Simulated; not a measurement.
Single-point calculation, with input and output: CH4AlNS

- system: CH4AlNS
- method: RHF-CCSD(T), frozen core/def2-TZVPP

The geometry is a minimum found at another level. The geometry comes from this level: PBE0-D4/def2-TZVP.

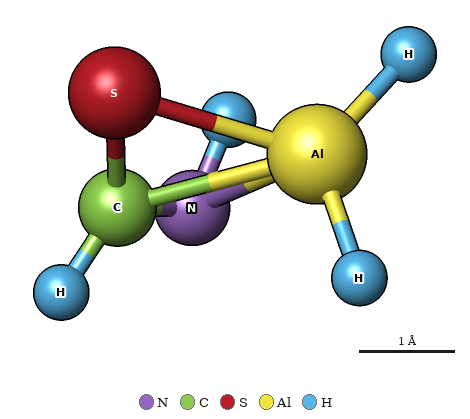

Fig. 1: The structure as given in the input (ball-and-stick view, seen at a tilt). Sticks mark near contacts.

**The input**
```yaml
crystal:
  periodic: [false, false, false]
  atoms:
    - {symbol: N, position_ang: [0.152224, 0.218992, -1.303212]}
    - {symbol: C, position_ang: [-0.762297, 0.748702, -0.555530]}
    - {symbol: S, position_ang: [-0.530497, 1.338216, 1.067882]}
    - {symbol: Al, position_ang: [0.419883, -0.722097, 0.819318]}
    - {symbol: H, position_ang: [1.096765, 0.474139, -0.990654]}
    - {symbol: H, position_ang: [-1.790981, 0.688012, -0.916086]}
    - {symbol: H, position_ang: [-0.579997, -1.925676, 0.989280]}
    - {symbol: H, position_ang: [1.994890, -0.820299, 0.889013]}
basis:
  gaussian: {orbitals: def2-TZVPP}
correlation: {method: ccsd_t}
```

Hardware: 2 threads of Arm Neoverse V2, 23 GiB of memory available, shared host.

Launch command:
```bash
dft run in.yaml --threads 2 --pin off --events-out ev --progress --plain --max-ram 4352MiB
```

**The program's output**
```
Functional definition: HF
  name "HF"
  cite "Fock, Z. Phys. 61, 126 (1930) doi:10.1007/BF01340294"
  parent pbe
  exchange = exact_x
  correlation = 0
1187 factors; integrals over basis functions are off by at most 1.7e-3 eV
mean field evaluation 1: about -19974.1488 eV, gradient 3.0e1 eV
mean field evaluation 2: about -19974.4109 eV, gradient 3.1e1 eV
mean field evaluation 4: about -19976.9614 eV, gradient 4.0e0 eV
mean field evaluation 8: about -19977.0429 eV, gradient 4.3e-1 eV
mean field evaluation 16: about -19977.0454 eV, gradient 1.9e-6 eV
mean field -19977.04535705 eV, -734.1428759440 hartree, gradient 1.9e-6 eV, S^2 0.000000; 0 other end points of the search recorded, 0 dependent functions left out
12 core orbitals not correlated: weight in the atoms' cores, before any rotation towards them, 1.000 or more for the frozen orbitals, at most 0.000 for the correlated occupied ones
reference -19977.04535705 eV, -734.1428759440 hartree; 11, 11 occupied and 179, 179 virtual orbitals, 1187 factors
second order -16.99104467 eV of doubles, -0.00000000 eV of singles
cycle   1  -17.30980586 eV  change   -3.2e-1 eV  update   1.1e-1
cycle   2  -17.83019225 eV  change   -5.2e-1 eV  update   3.4e-2
cycle   3  -17.95287427 eV  change   -1.2e-1 eV  update   1.9e-2
cycle   4  -17.93994191 eV  change    1.3e-2 eV  update   5.6e-3
cycle   5  -17.93957750 eV  change    3.6e-4 eV  update   3.2e-3
cycle   6  -17.94010647 eV  change   -5.3e-4 eV  update   1.1e-3
cycle   7  -17.93964722 eV  change    4.6e-4 eV  update   5.8e-4
cycle   8  -17.93971301 eV  change   -6.6e-5 eV  update   2.5e-4
cycle   9  -17.93977145 eV  change   -5.8e-5 eV  update   1.0e-4
cycle  10  -17.93971764 eV  change    5.4e-5 eV  update   3.6e-5
cycle  11  -17.93974334 eV  change   -2.6e-5 eV  update   1.8e-5
cycle  12  -17.93975054 eV  change   -7.2e-6 eV  update   7.8e-6
```

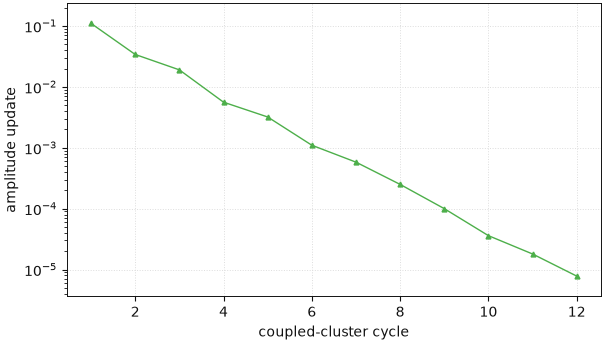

Fig. 2: Convergence of the coupled-cluster equations: amplitude update against the coupled-cluster cycle. The residual falls at every step.

```
perturbative correction -0.88778972 eV, -0.0326256704 hartree
Total energy: -19995.87289731 eV, -734.8347752868 hartree
```

**Summary**

| quantity | value |
| --- | --- |
| outcome | converged |
| total energy | −19995.8729 eV |
| mean-field energy | −19977.0454 eV |
| CCSD correlation | −17.9398 eV |
| (T) correction | −0.8878 eV |
| T1 diagnostic | 0.016 |
| SCF solution under orbital rotations | stable |
| wall time | 54 s (CPU time 1.7 min) |
| peak memory | 2.4 GiB |
